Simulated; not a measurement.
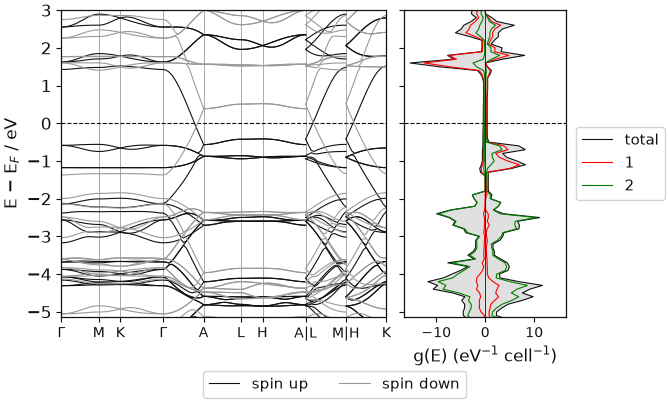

Band structure and density of states. Energies are counted from the Fermi level. The partial curves are projected on Löwdin-orthogonalised atomic shells. Spin-down states are drawn negative.

Calculation on MoBr3, space group P6_3/mcm, 8 atoms in the cell.

DFT r2SCAN, scalar-relativistic, plane waves, PAW, spin-polarised, 6×6×6 k mesh, Gaussian smearing of 0.1 eV.

Question: The numbered curves are projections. Which is which? The candidates: Br 4p, Mo 4d.

Answer: 1 is Mo 4d; 2 is Br 4p.

Question: Metal, semiconductor or insulator?

Answer: A metal: 1 spin-up and 1 spin-down bands cross the Fermi level along this path.

The run may have settled in a state above the lowest, so this need not be the ground state.

Time and hardware: the r2SCAN single point behind this (8 atoms in its input) took 17 min on one thread of Intel Xeon at 2.5 GHz (Skylake/Cascade Lake), with a peak memory of 1.9 GiB. The host was shared with other jobs. The program was a development build.
